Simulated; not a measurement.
# Relaxation around a Li interstitial in BaO

A Li interstitial in BaO, a crystal with space group Fm3̄m: charge state +1, in a supercell of 55 atoms. The atoms were relaxed with r²SCAN.

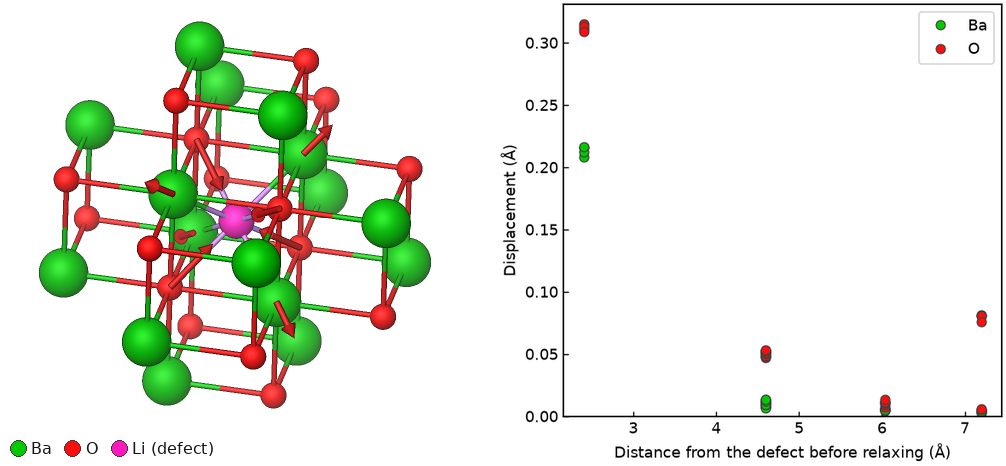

Left: the surroundings of the defect before relaxing, with arrows 5 times as long as the displacements. Right: how far each other atom moves.

The nearest neighbours of the Li atom are four O and four Ba. Some of them move toward it and others away: O from 2.40 Å to 2.08–2.09 Å; Ba from 2.40 Å to 2.61–2.62 Å. The largest displacement of another atom is 0.31 Å; beyond 5.9 Å, half the shortest distance between a defect and its periodic image, no atom moves by more than 0.09 Å.

Cost of the run (relaxation of atoms, r2SCAN, Ba27LiO27, 55 atoms, charge +1, k-mesh 1×1×1, cutoff 500 eV): 2.8 min of wall time on 4 threads of Arm Neoverse V1, shared host.
